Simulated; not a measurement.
## Run report: MnV₂O₆, single-point calculation (part 1 of 2)

- system: MnV₂O₆ (C2/m, 9 atoms in the cell)
- method: DFT PBEsol+U+J, spin-orbit coupling, plane waves, PAW, U = 4 eV, J = 0.7 eV on Mn atom 1 d

The structure derives from an entry of the Crystallography Open Database. It belongs to a series of runs on one base structure; here: spin-orbit coupling, direction held. Figures and captions count atoms from 1; the log counts them from 0 in places.

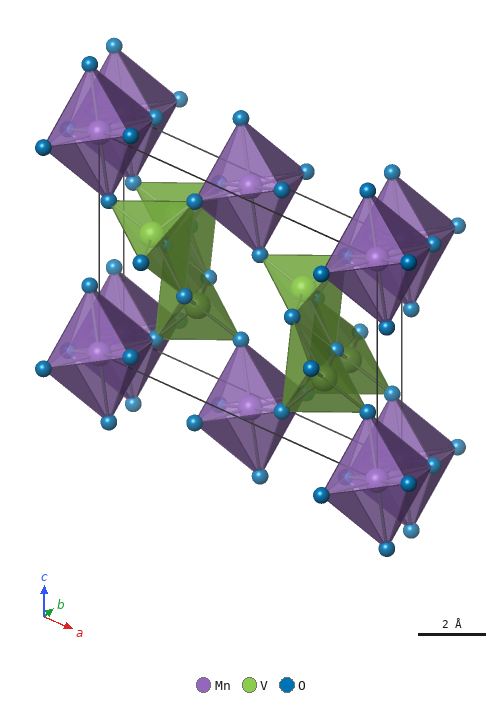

Figure 1. The input geometry (polyhedral view of the cell 2 times as large as that of the calculation, set on its symmetry axes, seen slightly off an axis; polyhedra are completed across the faces of the cell).

## Input
```yaml
crystal:
  lattice:
    - [4.64449981, -1.76749993, 0.0]
    - [4.64449981, 1.76749993, 0.0]
    - [-2.60334989, 0.0, 6.24184974]
  atoms:
    - { symbol: Mn, position: [0.0, 0.0, 0.0], spin: 5.0, spin_axis: [0.57735, 0.57735, 0.57735] }
    - { symbol: V, position: [0.8094, 0.8094, 0.3524] }
    - { symbol: V, position: [0.1906, 0.1906, 0.6476] }
    - { symbol: O, position: [0.657, 0.657, 0.1159] }
    - { symbol: O, position: [0.343, 0.343, 0.8841] }
    - { symbol: O, position: [0.9656, 0.9656, 0.2884] }
    - { symbol: O, position: [0.0344, 0.0344, 0.7116] }
    - { symbol: O, position: [0.6939, 0.6939, 0.564] }
    - { symbol: O, position: [0.3061, 0.3061, 0.436] }
basis:
  ecutwfc: 420
  ecutrho_ratio: 4
kpoints:
  mp_grid: { grid: [6, 6, 3] }
hamiltonian:
  xc: pbesol
  hubbard:
    sites:
      - { site: 0, l: d, u: 4.0, j: 0.7, starting_ns: [{ occupation_matrix: s0 }] }
    occupation_matrices:
      s0:
        spinor_matrix:
          - [[0.76924, 0.0], [0.0, 0.0], [0.0, 0.0], [0.0, 0.0], [0.0, 0.0], [0.27424, -0.27424], [0.0, 0.0], [0.0, 0.0], [0.0, 0.0], [0.0, 0.0]]
          - [[0.0, 0.0], [0.76924, 0.0], [0.0, 0.0], [0.0, 0.0], [0.0, 0.0], [0.0, 0.0], [0.27424, -0.27424], [0.0, 0.0], [0.0, 0.0], [0.0, 0.0]]
          - [[0.0, 0.0], [0.0, 0.0], [0.76924, 0.0], [0.0, 0.0], [0.0, 0.0], [0.0, 0.0], [0.0, 0.0], [0.27424, -0.27424], [0.0, 0.0], [0.0, 0.0]]
          - [[0.0, 0.0], [0.0, 0.0], [0.0, 0.0], [0.76924, 0.0], [0.0, 0.0], [0.0, 0.0], [0.0, 0.0], [0.0, 0.0], [0.27424, -0.27424], [0.0, 0.0]]
          - [[0.0, 0.0], [0.0, 0.0], [0.0, 0.0], [0.0, 0.0], [0.76924, 0.0], [0.0, 0.0], [0.0, 0.0], [0.0, 0.0], [0.0, 0.0], [0.27424, -0.27424]]
          - [[0.27424, 0.27424], [0.0, 0.0], [0.0, 0.0], [0.0, 0.0], [0.0, 0.0], [0.22076, 0.0], [0.0, 0.0], [0.0, 0.0], [0.0, 0.0], [0.0, 0.0]]
          - [[0.0, 0.0], [0.27424, 0.27424], [0.0, 0.0], [0.0, 0.0], [0.0, 0.0], [0.0, 0.0], [0.22076, 0.0], [0.0, 0.0], [0.0, 0.0], [0.0, 0.0]]
          - [[0.0, 0.0], [0.0, 0.0], [0.27424, 0.27424], [0.0, 0.0], [0.0, 0.0], [0.0, 0.0], [0.0, 0.0], [0.22076, 0.0], [0.0, 0.0], [0.0, 0.0]]
          - [[0.0, 0.0], [0.0, 0.0], [0.0, 0.0], [0.27424, 0.27424], [0.0, 0.0], [0.0, 0.0], [0.0, 0.0], [0.0, 0.0], [0.22076, 0.0], [0.0, 0.0]]
          - [[0.0, 0.0], [0.0, 0.0], [0.0, 0.0], [0.0, 0.0], [0.27424, 0.27424], [0.0, 0.0], [0.0, 0.0], [0.0, 0.0], [0.0, 0.0], [0.22076, 0.0]]
    ns_hold: { iters: 8 }
scf:
  occupations: { method: gaussian, width: 0.05 }
  lower_state_search: "off"
  max_iter: 150
output:
  forces: true
  stress: true
  eigenvalues: true
  populations: true
  hubbard: { sites: [{ site: 0, l: d }] }
magnetization:
  noncollinear: true
  spin_orbit: true
  spin_locking: { lock_directions: true }
```

Command:
```bash
dft run input.yaml --threads 4 --pin off --max-ram 6144MiB --backend cpu --events-out ev --progress --plain --runs-dir out
```

## The program's output
```
Warning: output.stress: scf.convergence.dr2_threshold = 1e-7 eV (the SCF's general default) is looser than the 9e-10 eV advised for a printed stress (1e-10 eV for each atom of the cell: 9). What an SCF threshold leaves in a stress goes as its square root, and in the free energy as the threshold itself, and one threshold admits the most on a small cell: of the crystals measured, under no hybrid functional and no lock of the moments, on runs that ended without the residual-converged pass, on stresses that held no estimate of that error, the worst erred by over 100 MPa in a component at 1e-7 eV an atom and by under 5 at 1e-10. Set scf.convergence.dr2_threshold to 9e-10 eV or tighter. The threshold is an SCF's pass mark: one that does not reach it within its budget of iterations ends unconverged, or closes short of it on a stop that the run arms, and scf.convergence.dr2_threshold's page says what that costs each kind of run
Warning: output.stress: the lock of the moments that magnetization.spin_locking holds to the close lets an SCF meet its threshold on dr2 anywhere within the lock's freeze window, and the stress can move with the moments there: no threshold on dr2 bounds that. The window is the square root of the freeze energy over magnetization.spin_locking.lambda. Set magnetization.spin_locking.freeze_energy_tol to 1e-7 of magnetization.spin_locking.lambda or tighter (1e-7 eV at magnetization.spin_locking.lambda's default), and hold the SCF's own gates tight with it: the threshold on dr2 and, on a non-collinear run, whose gate on the magnetisation can be let go, scf.convergence.magnetization_residual_energy_tol, under 2e-7 eV over the cell's volume in cubic angstroms (a run under these bars is not thereby shown to hold its stress)
Mn: projections on atomic orbitals take those of the free atom [Ne] 3s2 3p6 3d5 4s2, of charge +0.00 (hamiltonian.pseudopotentials.projection_atoms); the dataset's partial waves leave at most 9.1e-10 of an orbital's norm unspanned inside its sphere
V: projections on atomic orbitals take those of the free atom [Ne] 3s2 3p6 3d3 4s2, of charge +0.00 (hamiltonian.pseudopotentials.projection_atoms); the dataset's partial waves leave at most 4.1e-10 of an orbital's norm unspanned inside its sphere
O: projections on atomic orbitals take those of the free atom [He] 2s2 2p4, of charge +0.00 (hamiltonian.pseudopotentials.projection_atoms); the dataset's partial waves leave at most 1.5e-11 of an orbital's norm unspanned inside its sphere
Engine: dft, x86_64-unknown-linux-gnu
Pseudopotentials: kind: paw_fr
Pseudopotential: Mn, paw_fr, valence charge 15, recommended cutoff 420 eV (normal), Mn.paw#standard-fr
Pseudopotential: V, paw_fr, valence charge 13, recommended cutoff 420 eV (normal), V.paw#standard-fr
Pseudopotential: O, paw_fr, valence charge 6, recommended cutoff 420 eV (normal), O.paw#standard-fr
Functional definition: PBEsol
  exchange = pbesol_x
  correlation = pbesol_c
Crystal: 9 atoms, lattice volume = 102.481 Å³
Basis set: ecut = 420 eV, 1999 PW (Γ), exchange–correlation on 72×72×96 points (8 copies of the dense FFT grid, shifted against one another)
Bands: 96, of which v1, the nominal top of the filled ones, is band 77 counted from 1 (76 counted from 0)
Symmetry: 2 space group operations
Magnetic group: BNS 2.4 (UNI 4), of the structure as read, at distance tolerance 4.7e-5 Å
k-points: 56 of 108
Projection manifold: j_resolved (fully-relativistic pseudo-atomic orbitals)
Non-local potential: Mn, projectors of the file, l = 0: 3, l = 1: 4, l = 2: 6, l = 3: 2
Non-local potential: V, projectors of the file, l = 0: 3, l = 1: 4, l = 2: 6, l = 3: 2
Non-local potential: O, projectors of the file, l = 0: 2, l = 1: 4, l = 2: 2
PAW form: soft (Blöchl's): semilocal exchange-correlation on the pseudo side does not see the compensation charge
PAW frozen core: Mn, regenerated for the run's functional, and the local potential with it (the file was generated under x = pbe(κ = 0.804, μ = 0.2195149727645171), c = pbe(β = 0.06672455060314922))
PAW frozen core: V, regenerated for the run's functional, and the local potential with it (the file was generated under x = pbe(κ = 0.804, μ = 0.2195149727645171), c = pbe(β = 0.06672455060314922))
PAW frozen core: O, regenerated for the run's functional, and the local potential with it (the file was generated under x = pbe(κ = 0.804, μ = 0.2195149727645171), c = pbe(β = 0.06672455060314922))
PAW one-centre angular grid: Mn, 590 points (default); XC on 64 Gauss nodes
PAW one-centre angular grid: V, 590 points (default); XC on 64 Gauss nodes
PAW one-centre angular grid: O, 110 points (default); XC on 64 Gauss nodes
Initial density: superposition of atomic densities (chi_scale 0.1, normalization cell, long waves kept (reshape's long-wave potential 0.19 eV rms))
Starting moments: Σ|m| = 5 μB on 1 of 9 sites
Initial wavefunctions: pseudopotential atomic-orbital guess
Functional: x = pbesol(κ = 0.804, μ = 0.12345679012345678), c = pbesol(β = 0.046)
SCF iter   1: F=-12998.439826 eV  HF=-13011.111936 eV  |F-HF|=1.27e1  |Δ(HF+E_count)|=         —  Δρ=1.25e-1  dr2=1.49e1  dr2_m=1.50e-1  ethr=3.10e-3  |M|=5.00e0 ∫|m|=5.00e0 μB  |m|>n=0.0e0 m-floor=0.0e0 τ_xc=9.5e-4 mc-row=0.0e0  β_m=0.30  ⟨swp⟩=5.7  Hψ=23256  notcnv=0  defer=61
preconditioner: auto → Resta (q_TF=auto, 2.601 Å⁻¹)  ε∞=9.7  [insulator: Δε(μ)=0.642 eV  Ē_g=9.039 eV  σ=0.050 eV  W_gap=1.00  n_scr=28 (ndim 8)  ℏωp=26.7 eV  f_vac=0.000  D(μ)=0.00/eV (n_scr^D=0)  ε∞_Penn≈9.7]
spin=Noncollinear: Resta preconditioning applied to the charge; magnetization (m_x, m_y, m_z) channels mix plain (no charge-response kernel on spin).
SCF iter   2: F=-13007.128020 eV  HF=-13008.712897 eV  |F-HF|=1.58e0  |Δ(HF+E_count)|=    2.40e0  Δρ=5.32e-2  dr2=2.97e0  dr2_m=4.29e-2  ethr=3.10e-3  |M|=5.00e0 ∫|m|=5.00e0 μB  |m|>n=0.0e0 m-floor=0.0e0 τ_xc=8.8e-4 mc-row=0.0e0  β_m=0.39  ⟨swp⟩=2.7  Hψ=10892  notcnv=0  defer=758
SCF iter   3: F=-13007.953390 eV  HF=-13008.348566 eV  |F-HF|=3.95e-1  |Δ(HF+E_count)|=   3.64e-1  Δρ=2.79e-2  dr2=8.90e-1  dr2_m=4.15e-2  ethr=3.10e-3  |M|=5.00e0 ∫|m|=5.02e0 μB  |m|>n=0.0e0 m-floor=0.0e0 τ_xc=8.8e-4 mc-row=0.0e0  β_m=0.53  ⟨swp⟩=2.1  Hψ=8248  notcnv=0  defer=728
SCF iter   4: F=-13007.741999 eV  HF=-13008.336050 eV  |F-HF|=5.94e-1  |Δ(HF+E_count)|=   1.25e-2  Δρ=2.55e-2  dr2=7.47e-1  dr2_m=6.69e-3  ethr=1.16e-3  |M|=5.00e0 ∫|m|=5.05e0 μB  |m|>n=0.0e0 m-floor=0.0e0 τ_xc=9.3e-4 mc-row=0.0e0  β_m=0.46  ⟨swp⟩=2.2  Hψ=8484  notcnv=0  defer=730
SCF iter   5: F=-13008.265728 eV  HF=-13008.266680 eV  |F-HF|=9.52e-4  |Δ(HF+E_count)|=   6.94e-2  Δρ=8.53e-3  dr2=5.69e-2  dr2_m=8.30e-3  ethr=9.71e-4  |M|=5.00e0 ∫|m|=5.09e0 μB  |m|>n=0.0e0 m-floor=0.0e0 τ_xc=9.2e-4 mc-row=0.0e0  β_m=0.65  ⟨swp⟩=3.0  Hψ=7516  notcnv=0  defer=730
SCF iter   6: F=-13008.275993 eV  HF=-13008.279064 eV  |F-HF|=3.07e-3  |Δ(HF+E_count)|=   1.24e-2  Δρ=3.33e-3  dr2=1.34e-2  dr2_m=2.79e-4  ethr=7.39e-5  |M|=5.00e0 ∫|m|=5.12e0 μB  |m|>n=0.0e0 m-floor=0.0e0 τ_xc=9.3e-4 mc-row=0.0e0  β_m=0.68  ⟨swp⟩=2.0  Hψ=7729  notcnv=0  defer=740
SCF iter   7: F=-13008.280311 eV  HF=-13008.280822 eV  |F-HF|=5.12e-4  |Δ(HF+E_count)|=   1.76e-3  Δρ=1.84e-3  dr2=3.81e-3  dr2_m=1.55e-4  ethr=1.74e-5  |M|=5.00e0 ∫|m|=5.13e0 μB  |m|>n=0.0e0 m-floor=0.0e0 τ_xc=9.3e-4 mc-row=0.0e0  β_m=0.70  ⟨swp⟩=2.0  Hψ=7567  notcnv=0  defer=740
SCF iter   8: F=-13008.281903 eV  HF=-13008.281664 eV  |F-HF|=2.38e-4  |Δ(HF+E_count)|=   8.42e-4  Δρ=6.14e-4  dr2=5.97e-4  dr2_m=9.01e-6  ethr=4.95e-6  |M|=5.00e0 ∫|m|=5.13e0 μB  |m|>n=0.0e0 m-floor=0.0e0 τ_xc=9.3e-4 mc-row=0.0e0  β_m=0.78  ⟨swp⟩=2.1  Hψ=7110  notcnv=0  defer=740
SCF iter   9: F=-13008.281903 eV  HF=-13008.282079 eV  |F-HF|=1.76e-4  |Δ(HF+E_count)|=   4.15e-4  Δρ=5.06e-4  dr2=2.93e-4  dr2_m=1.78e-6  ethr=7.75e-7  |M|=5.00e0 ∫|m|=5.13e0 μB  |m|>n=0.0e0 m-floor=0.0e0 τ_xc=9.3e-4 mc-row=0.0e0  β_m=0.78  ⟨swp⟩=2.0  Hψ=7480  notcnv=0  defer=740
Mixer restart at iter 9: flushing history
SCF iter  10: F=-13008.303953 eV  HF=-13008.283779 eV  |F-HF|=2.02e-2  |Δ(HF+E_count)|=         —  Δρ=5.45e-4  dr2=3.25e-4  dr2_m=2.80e-6  ethr=3.80e-7  |M|=5.00e0 ∫|m|=5.13e0 μB  |m|>n=0.0e0 m-floor=0.0e0 τ_xc=9.6e-4 mc-row=0.0e0  β_m=0.78  ⟨swp⟩=1.7  Hψ=4753  notcnv=0  defer=740
SCF iter  11: F=-13008.305366 eV  HF=-13008.304066 eV  |F-HF|=1.30e-3  |Δ(HF+E_count)|=   2.03e-2  Δρ=6.09e-4  dr2=4.90e-4  dr2_m=7.62e-5  ethr=3.80e-7  |M|=5.00e0 ∫|m|=5.13e0 μB  |m|>n=0.0e0 m-floor=0.0e0 τ_xc=1.6e-3 mc-row=0.0e0  β_m=0.89  ⟨swp⟩=3.0  Hψ=9526  notcnv=0  defer=740
SCF iter  12: F=-13008.304607 eV  HF=-13008.306291 eV  |F-HF|=1.68e-3  |Δ(HF+E_count)|=   2.22e-3  Δρ=1.35e-3  dr2=1.90e-3  dr2_m=4.69e-5  ethr=3.80e-7  |M|=5.00e0 ∫|m|=5.13e0 μB  |m|>n=0.0e0 m-floor=0.0e0 τ_xc=2.5e-3 mc-row=0.0e0  β_m=0.74  ⟨swp⟩=3.0  Hψ=9469  notcnv=0  defer=740
SCF iter  13: F=-13008.306021 eV  HF=-13008.306079 eV  |F-HF|=5.75e-5  |Δ(HF+E_count)|=   2.12e-4  Δρ=3.15e-4  dr2=1.31e-4  dr2_m=1.14e-5  ethr=3.80e-7  |M|=5.00e0 ∫|m|=5.12e0 μB  |m|>n=0.0e0 m-floor=0.0e0 τ_xc=2.8e-3 mc-row=0.0e0  β_m=0.87  ⟨swp⟩=2.0  Hψ=7682  notcnv=0  defer=740
SCF iter  14: F=-13008.305722 eV  HF=-13008.306240 eV  |F-HF|=5.18e-4  |Δ(HF+E_count)|=   1.61e-4  Δρ=7.24e-4  dr2=5.69e-4  dr2_m=4.14e-6  ethr=1.70e-7  |M|=5.00e0 ∫|m|=5.13e0 μB  |m|>n=0.0e0 m-floor=0.0e0 τ_xc=3.6e-3 mc-row=0.0e0  β_m=0.63  ⟨swp⟩=2.9  Hψ=8430  notcnv=0  defer=740  recentre
SCF iter  15: F=-13008.306201 eV  HF=-13008.306191 eV  |F-HF|=1.05e-5  |Δ(HF+E_count)|=   4.93e-5  Δρ=7.08e-5  dr2=5.42e-6  dr2_m=2.85e-6  ethr=1.70e-7  |M|=5.00e0 ∫|m|=5.12e0 μB  |m|>n=0.0e0 m-floor=0.0e0 τ_xc=3.9e-3 mc-row=0.0e0  β_m=0.82  ⟨swp⟩=2.1  Hψ=8239  notcnv=0  defer=740
SCF iter  16: F=-13008.306226 eV  HF=-13008.306225 eV  |F-HF|=8.90e-7  |Δ(HF+E_count)|=   3.48e-5  Δρ=8.12e-5  dr2=5.88e-6  dr2_m=1.59e-6  ethr=7.04e-9  |M|=5.00e0 ∫|m|=5.12e0 μB  |m|>n=0.0e0 m-floor=0.0e0 τ_xc=4.6e-3 mc-row=0.0e0  β_m=0.89  ⟨swp⟩=3.0  Hψ=10751  notcnv=0  defer=740
SCF iter  17: F=-13008.306247 eV  HF=-13008.306248 eV  |F-HF|=1.11e-6  |Δ(HF+E_count)|=   2.26e-5  Δρ=6.35e-5  dr2=3.83e-6  dr2_m=5.39e-7  ethr=7.04e-9  |M|=5.00e0 ∫|m|=5.12e0 μB  |m|>n=0.0e0 m-floor=0.0e0 τ_xc=5.7e-3 mc-row=0.0e0  β_m=0.95  ⟨swp⟩=3.0  Hψ=10972  notcnv=0  defer=740
SCF iter  18: F=-13008.306253 eV  HF=-13008.306254 eV  |F-HF|=1.39e-6  |Δ(HF+E_count)|=   6.38e-6  Δρ=5.49e-5  dr2=2.46e-6  dr2_m=2.36e-7  ethr=4.97e-9  |M|=5.00e0 ∫|m|=5.12e0 μB  |m|>n=0.0e0 m-floor=0.0e0 τ_xc=6.2e-3 mc-row=0.0e0  β_m=0.92  ⟨swp⟩=3.0  Hψ=9370  notcnv=0  defer=740
SCF iter  19: F=-13008.306256 eV  HF=-13008.306257 eV  |F-HF|=5.19e-7  |Δ(HF+E_count)|=   2.48e-6  Δρ=3.40e-5  dr2=8.24e-7  dr2_m=1.44e-7  ethr=3.20e-9  |M|=5.00e0 ∫|m|=5.12e0 μB  |m|>n=0.0e0 m-floor=0.0e0 τ_xc=6.6e-3 mc-row=0.0e0  β_m=0.89  ⟨swp⟩=3.0  Hψ=9592  notcnv=0  defer=740
SCF iter  20: F=-13008.306258 eV  HF=-13008.306258 eV  |F-HF|=5.56e-8  |Δ(HF+E_count)|=   8.49e-7  Δρ=1.19e-5  dr2=1.09e-7  dr2_m=1.25e-8  ethr=1.07e-9  |M|=5.00e0 ∫|m|=5.12e0 μB  |m|>n=0.0e0 m-floor=0.0e0 τ_xc=6.8e-3 mc-row=0.0e0  β_m=0.95  ⟨swp⟩=3.0  Hψ=10072  notcnv=0  defer=740
SCF iter  21: F=-13008.306258 eV  HF=-13008.306258 eV  |F-HF|=5.57e-10  |Δ(HF+E_count)|=   1.28e-7  Δρ=2.93e-6  dr2=6.85e-9  dr2_m=2.36e-9  ethr=1.30e-10  |M|=5.00e0 ∫|m|=5.12e0 μB  |m|>n=0.0e0 m-floor=0.0e0 τ_xc=6.9e-3 mc-row=0.0e0  ⟨swp⟩=11.8  Hψ=27941  notcnv=0
SCF 1 converged in 21 iterations: F = -13008.306258 eV  dr2 = 6.85e-9
  greatest PAW one-centre occupation: 1.001 electrons in one spin orbital (limit 2), on the Mn atom at site 0 (counted from 0), in its partial waves of l = 1
```

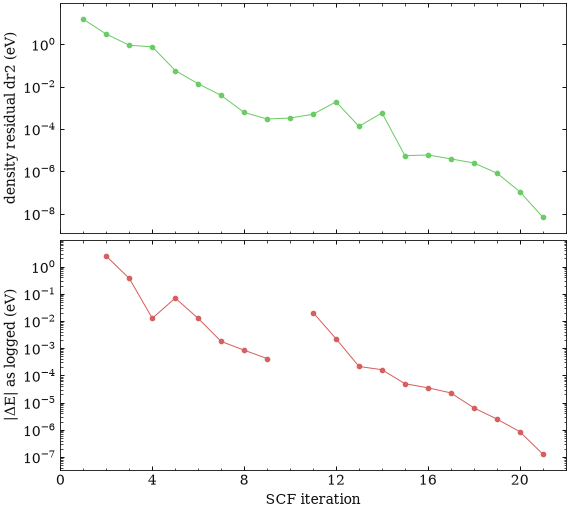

Figure 2. Convergence of the self-consistent field: density residual dr2 and size of the energy change against the SCF iteration. The residual falls unevenly and jumps up by a factor of two or more 2 times on the way down.

Timing: the run behind this (9 atoms in its input) took 5 min on 4 threads of AMD EPYC (Zen 3), with a peak memory of 2.1 GiB. The host was shared, so the time is rough. The program was a development build.
